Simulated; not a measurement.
# Charge states of Br_O in SiO₂

Br on an O site (Br_O) in SiO₂ (P3₁21), in a supercell of 72 atoms. The energies are r²SCAN results of an electronic-structure code. Formation energies are given with chemical potentials of the pure elements. For O that is the O-rich limit. Other conditions shift all charge states alike, by an amount that depends on the compounds of Br too. Each straight piece belongs to one charge state, whose charge is the slope; dots mark the transition levels.

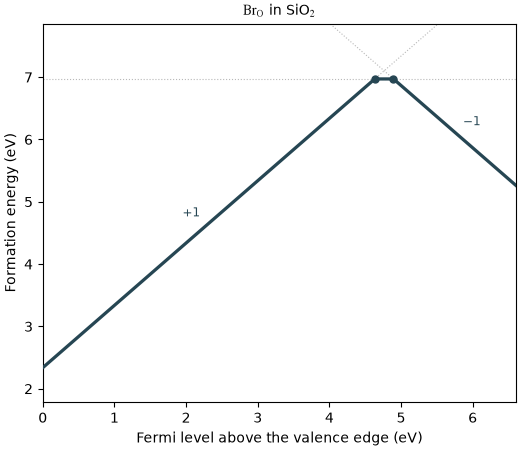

As the Fermi level rises through the gap, the lowest state goes +1 → 0 → −1. The transition levels are ε(+1/0) = 4.63 eV and ε(0/−1) = 4.89 eV, counted from the valence edge.

Charge states from +1 to −1 were run. The corrections for finite cell size reach 0.61 eV. The gap is 6.60 eV in r²SCAN, as a rule still less than the measured one. Br is taken from the pure element. If one of its compounds is more stable under these conditions, the defect costs more, by the same amount in every charge state.

Unless a measurement is named, the values are calculated.

Measured cost of this study's runs, whether or not they are used above, all on 4 threads of Arm Neoverse V1, shared host:

| run | level | formula | atoms | charge | k-mesh | cutoff | runs | wall time |
| --- | --- | --- | --- | --- | --- | --- | --- | --- |
| relaxation of atoms | r2SCAN | Si24BrO47 | 72 | -1 | 1×1×1 | 500 eV | 1 | 11 min |
| relaxation of atoms | r2SCAN, spin-polarised | Si24BrO47 | 72 | 0 | 1×1×1 | 500 eV | 1 | 12 min |
| relaxation of atoms | r2SCAN | Si24BrO47 | 72 | +1 | 1×1×1 | 500 eV | 1 | 3.6 min |
| relaxation of atoms and bands | r2SCAN | SiO2 | 9 | 0 | 2×2×2 | 500 eV | 1 | 86 s |
| SCF, from a saved state | r2SCAN | Si24BrO47 | 72 | -1 | 2×2×2 | 500 eV | 1 | 2.1 min |
| SCF, from a saved state | r2SCAN, spin-polarised | Si24BrO47 | 72 | 0 | 2×2×2 | 500 eV | 2 | 5.1 to 5.5 min each |
| SCF and fields at the nuclei, from a saved state | r2SCAN, spin-polarised | Si24BrO47 | 72 | 0 | 2×2×2 | 500 eV | 1 | 4.7 min |
| SCF, from a saved state | r2SCAN | Si24BrO47 | 72 | +1 | 2×2×2 | 500 eV | 1 | 2 min |
| SCF and bands | r2SCAN | SiO2 | 9 | 0 | 4×4×4 | 500 eV | 1 | 50 s |
| place-levels (post-processing) | r2SCAN | Si24BrO47 | 72 | 0 | – | – | 1 | 0.36 s |

Each time is that of one step. Some steps read the files of earlier runs, which need not all be listed here.
